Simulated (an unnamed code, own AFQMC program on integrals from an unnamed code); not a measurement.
**CH4Ge (singlet): quantum Monte Carlo beside coupled cluster at scale of all distances = 1.000, 6-31G**

Aim: compute CH4Ge (singlet) with auxiliary-field quantum Monte Carlo on the same integrals as coupled cluster, and set the energies side by side.

The runs use the unnamed code, Gaussian basis, and an in-house AFQMC program on its integrals; all values are calculated; 6-31G, frozen cores.

Plan: PBE (unrestricted); r2SCAN (unrestricted); PBE0 (unrestricted); B3LYP (unrestricted); wB97M-V (unrestricted); B2PLYP (unrestricted); CCSD(T) on RHF; CCSDT(Q) on RHF; Phaseless AFQMC, CISD trial on RHF; Phaseless AFQMC, single-determinant trial on RHF; Free-projection AFQMC, CISD trial on RHF; Free-projection AFQMC, CISD trial on RHF; Free-projection AFQMC, CISD trial on RHF; Phaseless AFQMC, first-order trial on RHF; UHF; CCSD(T) on UHF; CCSDT(Q) on UHF; Phaseless AFQMC, CISD trial on UHF; Phaseless AFQMC, single-determinant trial on UHF; Free-projection AFQMC, CISD trial on UHF; Free-projection AFQMC, CISD trial on UHF; Free-projection AFQMC, CISD trial on UHF; Phaseless AFQMC, first-order trial on UHF.

5 further runs of the same task are left out: 5 that didn't finish.

### 1 The geometry

The geometry derives from a PBE0/def2-TZVP stationary point (not a proven minimum). All distances are scaled together. No spin-orbit coupling is included. The filled d shell of Ge may be among the frozen orbitals whatever the setting's name suggests; the logs give the count.

6 atoms, charge 0, spin multiplicity 1.

Atoms are counted from 1 here; the program's logs count them from 0.

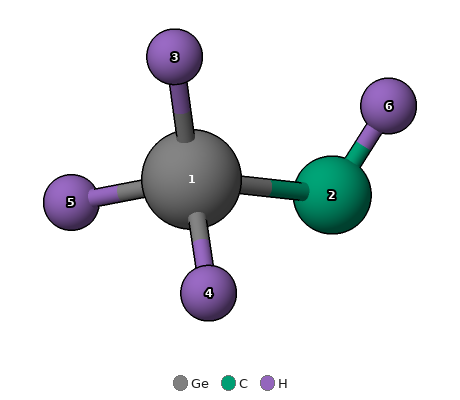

The geometry (germanium grey, carbon teal, hydrogen purple); atoms are numbered from 1 in the order of the file.

### 2 PBE (unrestricted)

Input file in.yaml:

```yaml
crystal:
  periodic: [false, false, false]
  atoms:
    - {symbol: Ge, position_ang: [0.000000, 0.014339, 0.274342]}
    - {symbol: C, position_ang: [0.000000, -0.148650, -1.681807]}
    - {symbol: H, position_ang: [0.000002, 1.406130, 0.943111]}
    - {symbol: H, position_ang: [1.247538, -0.768698, 0.724686]}
    - {symbol: H, position_ang: [-1.247540, -0.768695, 0.724686]}
    - {symbol: H, position_ang: [0.000001, 0.869212, -2.123146]}
basis:
  gaussian: {orbitals: 6-31G}
magnetization: {spin_polarized: true, initial_magnetization: 0}
hamiltonian: {xc: {name: PBE}}
output: {orbitals: {seedname: orbitals}}
```

Launch:

```console
dft run in.yaml --threads 1 --pin off --events-out ev --progress --plain --max-ram 1382MiB
```

What it wrote, shortened:

```text
Functional definition: PBE
  name "PBE"
  cite "Perdew, Burke & Ernzerhof, Phys. Rev. Lett. 77, 3865 (1996) doi:10.1103/PhysRevLett.77.3865"
  parent pbe
[...]
505 factors; integrals over basis functions are off by at most 4.1e-4 eV
[...]
mean field -57595.20111834 eV, -2116.5846016696 hartree, gradient 2.4e-5 eV, S^2 0.737232; 5 other end points of the search recorded, 0 dependent functions left out
reference -57595.20115409 eV, -2116.5846029833 hartree; 21, 21 occupied and 25, 25 virtual orbitals, 505 factors
Total energy: -57595.20115409 eV, -2116.5846029833 hartree
```

Wall time 2.9 s (1 thread of Intel Xeon Platinum 8488C (Sapphire Rapids), shared host).

From the report: ⟨S²⟩ of the determinant 0.737 (pure singlet: 0.00). The determinant is far from a pure spin state, so its energy mixes those of several spin states (harmless only where they are near-degenerate, as at dissociation).

### 3 r2SCAN (unrestricted)

in.yaml, as its differences from that of step 2:

```diff
@@ -12,3 +12,2 @@
 magnetization: {spin_polarized: true, initial_magnetization: 0}
-hamiltonian: {xc: {name: PBE}}
-output: {orbitals: {seedname: orbitals}}
+hamiltonian: {xc: {name: r2SCAN}}
```

Same command.

What it wrote, shortened:

```text
Functional definition: r2SCAN
  name "r2SCAN"
  cite "Furness, Kaplan, Ning, Perdew & Sun, J. Phys. Chem. Lett. 11, 8208 (2020) doi:10.1021/acs.jpclett.0c02405"
  cite "Furness, Kaplan, Ning, Perdew & Sun, J. Phys. Chem. Lett. 11, 9248 (2020) doi:10.1021/acs.jpclett.0c03077"
  parent r2scan
[...]
505 factors; integrals over basis functions are off by at most 4.1e-4 eV
[...]
mean field -57604.42843196 eV, -2116.9236991906 hartree, gradient 1.4e-5 eV, S^2 0.794911; 6 other end points of the search recorded, 0 dependent functions left out
reference -57604.42844383 eV, -2116.9236996267 hartree; 21, 21 occupied and 25, 25 virtual orbitals, 505 factors
Total energy: -57604.42844383 eV, -2116.9236996267 hartree
```

It took 7.5 s on 1 thread of Intel Xeon Platinum 8488C (Sapphire Rapids), shared host.

From the report: ⟨S²⟩ of the determinant 0.795 (pure singlet: 0.00). The determinant is far from a pure spin state, so its energy mixes those of several spin states (harmless only where they are near-degenerate, as at dissociation).

### 4 PBE0 (unrestricted)

in.yaml, as its differences from that of step 3:

```diff
@@ -12,2 +12,3 @@
 magnetization: {spin_polarized: true, initial_magnetization: 0}
-hamiltonian: {xc: {name: r2SCAN}}
+hamiltonian: {xc: {name: PBE0}}
+output: {orbitals: {seedname: orbitals}}
```

Launched as before.

What it wrote, shortened:

```text
Functional definition: PBE0
  name "PBE0"
  cite "Adamo & Barone, J. Chem. Phys. 110, 6158 (1999) doi:10.1063/1.478522"
  cite "Perdew, Burke & Ernzerhof, Phys. Rev. Lett. 77, 3865 (1996) doi:10.1103/PhysRevLett.77.3865"
  parent pbe
[...]
505 factors; integrals over basis functions are off by at most 4.1e-4 eV
[...]
mean field -57597.06679053 eV, -2116.6531638580 hartree, gradient 6.1e-6 eV, S^2 0.758407; 4 other end points of the search recorded, 0 dependent functions left out
reference -57597.06681620 eV, -2116.6531648013 hartree; 21, 21 occupied and 25, 25 virtual orbitals, 505 factors
Total energy: -57597.06681620 eV, -2116.6531648013 hartree
```

Run time: 2.8 s. Hardware: 1 thread of Intel Xeon Platinum 8488C (Sapphire Rapids), shared host.

From the report: ⟨S²⟩ of the determinant 0.758 (pure singlet: 0.00). The determinant is far from a pure spin state, so its energy mixes those of several spin states (harmless only where they are near-degenerate, as at dissociation).

### 5 B3LYP (unrestricted)

in.yaml, as its differences from that of step 4:

```diff
@@ -12,3 +12,2 @@
 magnetization: {spin_polarized: true, initial_magnetization: 0}
-hamiltonian: {xc: {name: PBE0}}
-output: {orbitals: {seedname: orbitals}}
+hamiltonian: {xc: {name: B3LYP}}
```

Launched as before.

What it wrote, shortened:

```text
Functional definition: B3LYP
  name "B3LYP"
  cite "Stephens, Devlin, Chabalowski & Frisch, J. Phys. Chem. 98, 11623 (1994) doi:10.1021/j100096a001"
  cite "Becke, Phys. Rev. A 38, 3098 (1988) doi:10.1103/PhysRevA.38.3098"
  cite "Lee, Yang & Parr, Phys. Rev. B 37, 785 (1988) doi:10.1103/PhysRevB.37.785"
  cite "Vosko, Wilk & Nusair, Can. J. Phys. 58, 1200 (1980) doi:10.1139/p80-159"
[...]
505 factors; integrals over basis functions are off by at most 4.1e-4 eV
[...]
mean field -57607.05746956 eV, -2117.0203145404 hartree, gradient 1.8e-5 eV, S^2 0.712774; 4 other end points of the search recorded, 0 dependent functions left out
reference -57607.05768546 eV, -2117.0203224744 hartree; 21, 21 occupied and 25, 25 virtual orbitals, 505 factors
Total energy: -57607.05768546 eV, -2117.0203224744 hartree
```

Wall time 2.8 s (1 thread of Intel Xeon Platinum 8488C (Sapphire Rapids), shared host).

From the report: ⟨S²⟩ of the determinant 0.713 (pure singlet: 0.00). The determinant is far from a pure spin state, so its energy mixes those of several spin states (harmless only where they are near-degenerate, as at dissociation).

### 6 wB97M-V (unrestricted)

in.yaml, as its differences from that of step 5:

```diff
@@ -12,2 +12,3 @@
 magnetization: {spin_polarized: true, initial_magnetization: 0}
-hamiltonian: {xc: {name: B3LYP}}
+hamiltonian: {xc: {name: wB97M-V}}
+output: {orbitals: {seedname: orbitals}}
```

The command is unchanged.

What it wrote, shortened:

```text
Functional definition: wB97M-V
  name "wB97M-V"
  cite "Mardirossian & Head-Gordon, J. Chem. Phys. 144, 214110 (2016) doi:10.1063/1.4952647"
  cite "Becke, J. Chem. Phys. 107, 8554 (1997) doi:10.1063/1.475007"
  cite "Vydrov & Van Voorhis, J. Chem. Phys. 133, 244103 (2010) doi:10.1063/1.3521275"
  # Of w^i u^j: cxij and so on, Table III.
[...]
  gx(w, u) = 1 - cx + cx01*u + cx10*w
[...]
505 factors; integrals over basis functions are off by at most 4.1e-4 eV
155 factors; integrals over basis functions are off by at most 4.1e-6 eV
[...]
mean field -57601.42413115 eV, -2116.8132931721 hartree, gradient 5.3e-6 eV, S^2 0.596265; 6 other end points of the search recorded, 0 dependent functions left out
reference -57601.42417206 eV, -2116.8132946757 hartree; 21, 21 occupied and 25, 25 virtual orbitals, 505 factors
Total energy: -57601.42417206 eV, -2116.8132946757 hartree
```

It took 13 s on 1 thread of Intel Xeon Platinum 8488C (Sapphire Rapids), shared host.

From the report: ⟨S²⟩ of the determinant 0.596 (pure singlet: 0.00). The determinant is far from a pure spin state, so its energy mixes those of several spin states (harmless only where they are near-degenerate, as at dissociation).

### 7 B2PLYP (unrestricted)

in.yaml, as its differences from that of step 6:

```diff
@@ -12,3 +12,3 @@
 magnetization: {spin_polarized: true, initial_magnetization: 0}
-hamiltonian: {xc: {name: wB97M-V}}
-output: {orbitals: {seedname: orbitals}}
+hamiltonian: {xc: {name: B2PLYP}}
+correlation: {electrons: outside_noble_gas}
```

The command is unchanged.

What it wrote, shortened:

```text
Functional definition: B2PLYP
  name "B2PLYP"
  cite "Grimme, J. Chem. Phys. 124, 034108 (2006) doi:10.1063/1.2148954"
  cite "Becke, Phys. Rev. A 38, 3098 (1988) doi:10.1103/PhysRevA.38.3098"
  cite "Lee, Yang & Parr, Phys. Rev. B 37, 785 (1988) doi:10.1103/PhysRevB.37.785"
[...]
505 factors; integrals over basis functions are off by at most 4.1e-4 eV
[...]
mean field -57591.00803827 eV, -2116.4305088190 hartree, gradient 2.0e-6 eV, S^2 0.756804; 5 other end points of the search recorded, 0 dependent functions left out
15 core orbitals not correlated: weight in the atoms' cores, before any rotation towards them, 0.996 or more for the frozen orbitals, at most 0.001 for the correlated occupied ones
reference -57591.00817203 eV, -2116.4305137347 hartree; 6, 6 occupied and 25, 25 virtual orbitals, 505 factors
second order -3.88896797 eV of doubles, -0.00000000 eV of singles
Total energy: -57592.05819338 eV, -2116.4691013077 hartree
```

Run time: 3.2 s. Hardware: 1 thread of Intel Xeon Platinum 8488C (Sapphire Rapids), shared host.

From the report: ⟨S²⟩ of the determinant 0.757 (pure singlet: 0.00). The determinant is far from a pure spin state, so its energy mixes those of several spin states (harmless only where they are near-degenerate, as at dissociation).

### 8 CCSD(T) on RHF

in.yaml, as its differences from that of step 7:

```diff
@@ -11,4 +11,3 @@
   gaussian: {orbitals: 6-31G}
-magnetization: {spin_polarized: true, initial_magnetization: 0}
-hamiltonian: {xc: {name: B2PLYP}}
-correlation: {electrons: outside_noble_gas}
+magnetization: {spin_polarized: false}
+correlation: {method: ccsd_t, electrons: outside_noble_gas, hamiltonian_folder: ham}
```

Launched as before.

What it wrote, shortened:

```text
Functional definition: HF
  name "HF"
  cite "Fock, Z. Phys. 61, 126 (1930) doi:10.1007/BF01340294"
  parent pbe
[...]
505 factors; integrals over basis functions are off by at most 4.1e-4 eV
[...]
mean field -57552.70703476 eV, -2115.0229729014 hartree, gradient 3.1e-6 eV, S^2 0.000000; 1 other end points of the search recorded, 0 dependent functions left out; unrestricted orbitals would lower it
[...]
reference -57552.70703476 eV, -2115.0229729014 hartree; 6, 6 occupied and 25, 25 virtual orbitals, 505 factors
second order -3.26238992 eV of doubles, -0.00000000 eV of singles
cycle   1  -4.29677854 eV  change   -8.0e-4 eV  update   2.3e-3
[...]
cycle   8  -4.29930808 eV  change    1.4e-5 eV  update   6.6e-6
perturbative correction -0.09747310 eV, -0.0035820704 hartree
Total energy: -57557.10381594 eV, -2115.1845516297 hartree
```

Wall time 0.87 s (1 thread of Intel Xeon Platinum 8488C (Sapphire Rapids), shared host).

From the report: correlation -4.3968 eV; T1 0.015; largest double amplitude 0.12.

This run also writes the integrals to the folder ham.

### 9 CCSDT(Q) on RHF

in.yaml, as its differences from that of step 8:

```diff
@@ -12,2 +12,2 @@
 magnetization: {spin_polarized: false}
-correlation: {method: ccsd_t, electrons: outside_noble_gas, hamiltonian_folder: ham}
+correlation: {method: ccsdt_q, electrons: outside_noble_gas}
```

The command is unchanged.

What it wrote, shortened:

```text
Functional definition: HF
  name "HF"
  cite "Fock, Z. Phys. 61, 126 (1930) doi:10.1007/BF01340294"
  parent pbe
[...]
913 factors; integrals over basis functions are off by at most 6.5e-8 eV
[...]
mean field -57552.70750147 eV, -2115.0229900528 hartree, gradient 3.3e-6 eV, S^2 0.000000; 1 other end points of the search recorded, 0 dependent functions left out; unrestricted orbitals would lower it
[...]
reference -57552.70750147 eV, -2115.0229900528 hartree; 6, 6 occupied and 25, 25 virtual orbitals, 913 factors
second order -3.26246875 eV of doubles, -0.00000000 eV of singles
cycle   1  -3.90715469 eV  change   -6.4e-1 eV  update   7.9e-2
[...]
cycle  23  -4.42446707 eV  change   -5.3e-8 eV  update   3.0e-7
perturbative correction -0.00569047 eV, -0.0002091208 hartree
Total energy: -57557.13765901 eV, -2115.1857953395 hartree
```

Run time: 4 s. Hardware: 1 thread of Intel Xeon Platinum 8488C (Sapphire Rapids), shared host.

From the report: correlation -4.4302 eV; T1 0.016; largest double amplitude 0.15.

### 10 Phaseless AFQMC, CISD trial on RHF

It reads the integrals that the CCSD(T) run on this determinant wrote.

Launch:

```console
afqmc ham --method phaseless --trial cisd --walkers 90 --populations 1 --least-time 40 --time-step 0.005 --steps-per-block 50 --equilibration-blocks 28 --max-blocks 300 --target-error 0.00042 --factor-cut 1e-05 --seed 3505 --release-times 0.24,0.51,0.99,1.62,2.4 --release-step 0.03 --release-every 4 --taylor-order 6
```

What it wrote:

```text
orbitals 31  electrons 6 6  factors 264 of 505
reference energy -2115.02297290 Eh
CCSD correlation -0.15799675 Eh in 13 cycles, weight of the determinant in the CISD state 0.8835
energy of the start -2115.180970 Eh
 block  time / (1/Eh)  mean weight  energy / Eh
     1     0.250  0.9999  -2115.178820
     2     0.500  1.0009  -2115.178536
     3     0.750  1.0005  -2115.179676
     4     1.000  0.9996  -2115.178971
     5     1.250  1.0004  -2115.180127
     6     1.500  0.9996  -2115.179981
     7     1.750  1.0012  -2115.180255
     8     2.000  1.0005  -2115.179939
     9     2.250  1.0001  -2115.181943
    10     2.500  1.0002  -2115.184144
    13     3.250  0.9997  -2115.183136
    19     4.750  0.9996  -2115.182955
    25     6.250  1.0003  -2115.184119
    31     7.750  0.9995  -2115.188512
    37     9.250  1.0001  -2115.183436
    43    10.750  0.9995  -2115.183535
    49    12.250  1.0003  -2115.182999
    55    13.750  1.0010  -2115.186348
    61    15.250  1.0001  -2115.188407
    67    16.750  1.0003  -2115.186315
    73    18.250  1.0008  -2115.182471
    79    19.750  1.0004  -2115.184805
    85    21.250  1.0005  -2115.188551
    91    22.750  1.0010  -2115.185051
    97    24.250  1.0000  -2115.189367
   103    25.750  1.0003  -2115.183616
   109    27.250  0.9999  -2115.185915
   115    28.750  1.0017  -2115.187671
   121    30.250  0.9995  -2115.187262
   127    31.750  0.9986  -2115.185346
   133    33.250  0.9999  -2115.188382
   139    34.750  1.0003  -2115.191666
   145    36.250  1.0008  -2115.183169
   151    37.750  0.9987  -2115.184442
   157    39.250  1.0000  -2115.186745
   163    40.750  0.9999  -2115.187883
   169    42.250  0.9994  -2115.192510
   175    43.750  0.9999  -2115.185563
   181    45.250  1.0010  -2115.186584
   187    46.750  1.0007  -2115.189490
   193    48.250  1.0041  -2115.181161
   199    49.750  1.0002  -2115.183514
   205    51.250  0.9986  -2115.186532
   211    52.750  1.0007  -2115.184871
   217    54.250  1.0016  -2115.182575
   223    55.750  1.0012  -2115.190889
   229    57.250  1.0004  -2115.186301
   235    58.750  1.0010  -2115.185310
   241    60.250  0.9993  -2115.183648
   247    61.750  1.0006  -2115.185162
blocks merged  error / Eh  count
     1  0.000222  220
     2  0.000283  110
     4  0.000353  55
     8  0.000399  27
    16  0.000433  13
released: time / (1/Eh)  energy / Eh  error  mean overlap
  0.24  -2115.186290  0.000456  1.0020
  0.51  -2115.186570  0.000430  0.9970
  0.99  -2115.186597  0.000315  0.9894
  1.62  -2115.186416  0.000395  0.9862
  2.40  -2115.186938  0.000486  0.9795
energy -2115.186517 +/- 0.000399 Eh
```

Energy -57557.1573 ± 0.0109 eV. Caveats: constraint bias not in the error.

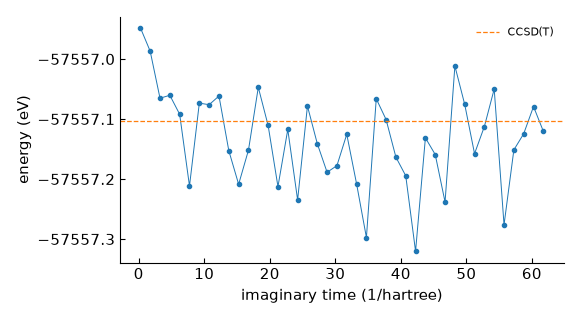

Block energies along the walk.

### 11 Phaseless AFQMC, single-determinant trial on RHF

It reads the integrals that the CCSD(T) run on this determinant wrote.

Launch:

```console
afqmc ham --method phaseless --trial hf --walkers 180 --populations 1 --least-time 40 --time-step 0.005 --steps-per-block 20 --equilibration-blocks 112 --max-blocks 600 --target-error 0.00126 --factor-cut 1e-05 --seed 2537 --taylor-order 6
```

What it wrote:

```text
orbitals 31  electrons 6 6  factors 264 of 505
reference energy -2115.02297290 Eh
CCSD correlation -0.15799675 Eh in 13 cycles, weight of the determinant in the CISD state 0.8835
energy of the start -2115.022973 Eh
 block  time / (1/Eh)  mean weight  energy / Eh
     1     0.100  1.0008  -2115.047992
     2     0.200  1.0013  -2115.066429
     3     0.300  1.0009  -2115.084305
     4     0.400  1.0005  -2115.094413
     5     0.500  1.0002  -2115.103160
     6     0.600  1.0015  -2115.119696
     7     0.700  0.9995  -2115.123734
     8     0.800  1.0003  -2115.131416
     9     0.900  0.9999  -2115.129382
    10     1.000  1.0003  -2115.138987
    15     1.500  0.9999  -2115.161380
    29     2.900  1.0000  -2115.159801
    43     4.300  0.9999  -2115.186911
    57     5.700  1.0001  -2115.184561
    71     7.100  1.0004  -2115.180878
    85     8.500  1.0007  -2115.187706
    99     9.900  0.9997  -2115.190160
   113    11.300  0.9990  -2115.178456
   127    12.700  1.0000  -2115.197724
   141    14.100  0.9999  -2115.217757
   155    15.500  0.9999  -2115.197107
   169    16.900  1.0003  -2115.196480
   183    18.300  0.9992  -2115.180440
   197    19.700  1.0006  -2115.206700
   211    21.100  0.9990  -2115.193626
   225    22.500  0.9988  -2115.179111
   239    23.900  1.0007  -2115.192262
   253    25.300  1.0006  -2115.206900
   267    26.700  0.9989  -2115.198976
   281    28.100  1.0014  -2115.174751
   295    29.500  1.0005  -2115.209511
   309    30.900  1.0000  -2115.177457
   323    32.300  1.0003  -2115.181765
   337    33.700  0.9991  -2115.188572
   351    35.100  1.0013  -2115.190581
   365    36.500  0.9998  -2115.179520
   379    37.900  1.0000  -2115.176613
   393    39.300  0.9997  -2115.197535
   407    40.700  0.9999  -2115.219267
   421    42.100  0.9988  -2115.198724
   435    43.500  0.9990  -2115.170972
   449    44.900  0.9996  -2115.194904
   463    46.300  0.9996  -2115.185773
   477    47.700  1.0006  -2115.190728
   491    49.100  0.9993  -2115.182404
   505    50.500  1.0012  -2115.210753
   519    51.900  1.0001  -2115.202982
   533    53.300  1.0007  -2115.207056
   547    54.700  0.9999  -2115.181638
   561    56.100  0.9998  -2115.176360
blocks merged  error / Eh  count
     1  0.000562  460
     2  0.000730  230
     4  0.000934  115
     8  0.001185  57
    16  0.001257  28
    32  0.001397  14
energy -2115.191452 +/- 0.001257 Eh
```

Energy -57557.2916 ± 0.0342 eV. Caveats: constraint bias not in the error.

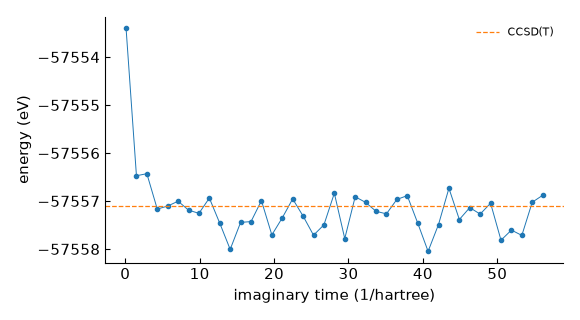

Block energies along the walk.

### 12 Free-projection AFQMC, CISD trial on RHF

It reads the integrals that the CCSD(T) run on this determinant wrote.

Launch:

```console
afqmc ham --method free --trial cisd --walkers 90 --time-step 0.03 --max-blocks 80 --target-error 0.00042 --factor-cut 1e-05 --seed 5593 --times 0,0.21,0.42,0.81,1.2,1.8,2.4,3 --taylor-order 8
```

What it wrote:

```text
orbitals 31  electrons 6 6  factors 264 of 505
reference energy -2115.02297290 Eh
CCSD correlation -0.15799675 Eh in 13 cycles, weight of the determinant in the CISD state 0.8835
repeat  energy at the last time / Eh  error
    10  -2115.185296  0.000546
    20  -2115.185810  0.000531
    30  -2115.185920  0.000392
time / (1/Eh)  energy / Eh  error  mean overlap
  0.00  -2115.181453  0.000331  1.1341
  0.21  -2115.183256  0.000317  1.1277
  0.42  -2115.183840  0.000298  1.1300
  0.81  -2115.185158  0.000261  1.1243
  1.20  -2115.185264  0.000308  1.1387
  1.80  -2115.185769  0.000220  1.1295
  2.40  -2115.186131  0.000287  1.1141
  3.00  -2115.185976  0.000385  1.1011
energy -2115.185976 +/- 0.000385 Eh
```

Energy -57557.1426 ± 0.0105 eV. Caveats: remainder of the start not in the error.

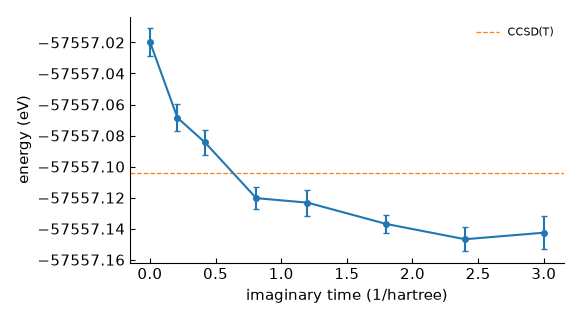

Energy against projection time, with error bars.

### 13 Free-projection AFQMC, CISD trial on RHF (settings varied)

It reads the integrals that the CCSD(T) run on this determinant wrote.

Launch:

```console
afqmc ham --method free --trial cisd --walkers 200 --time-step 0.05 --max-blocks 120 --target-error 0.00084 --factor-cut 1e-05 --seed 8587 --times 0.0,0.5,1.0,2.0,3.0,4.0 --taylor-order 6
```

What it wrote:

```text
orbitals 31  electrons 6 6  factors 264 of 505
reference energy -2115.02297290 Eh
CCSD correlation -0.15799675 Eh in 13 cycles, weight of the determinant in the CISD state 0.8835
repeat  energy at the last time / Eh  error
    10  -2115.185607  0.000492
    20  -2115.185597  0.000331
    30  -2115.185941  0.000344
time / (1/Eh)  energy / Eh  error  mean overlap
  0.00  -2115.181123  0.000169  1.1332
  0.50  -2115.184412  0.000144  1.1192
  1.00  -2115.185275  0.000175  1.1161
  2.00  -2115.185706  0.000205  1.1211
  3.00  -2115.185432  0.000238  1.1304
  4.00  -2115.185897  0.000335  1.1291
energy -2115.185897 +/- 0.000335 Eh
```

Energy -57557.1404 ± 0.0091 eV. Caveats: remainder of the start not in the error.

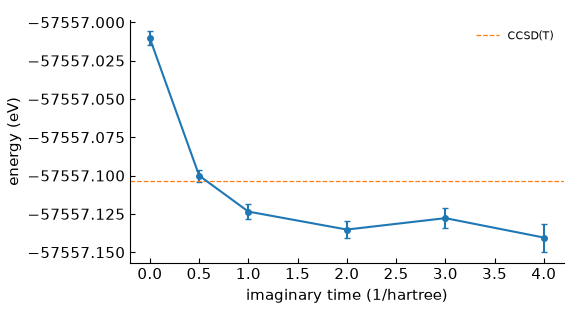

Energy against projection time, with error bars.

(Continued in part 2 of 3.)
